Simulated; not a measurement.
# Atoms in SrNbO₃

SrNbO₃, orthorhombic, space group Pnma (No. 62); a = 5.657 Å, b = 8.047 Å and c = 5.659 Å. The picture shows the structure after relaxing cell and atoms with PBEsol.

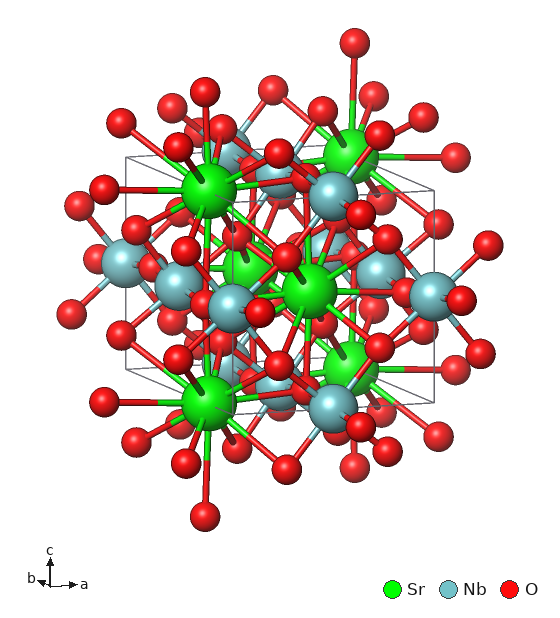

The frame is the conventional cell. Atoms beyond the cell are drawn where they complete the neighbours of those inside.

**How many O atoms surround each Sr, and how are they arranged?** Twelve O, at the corners of a distorted cuboctahedron, 2.62–3.14 Å away.

**By how many O atoms is Nb surrounded, and in which shape?** Six O, at the corners of a regular octahedron, 2.02 Å away.

Run time: 4.6 min on 4 threads of Arm Neoverse N1, shared host (cell relaxation, PBEsol, SrNbO3, 20 atoms, k-mesh 7×5×7, cutoff 420 eV).
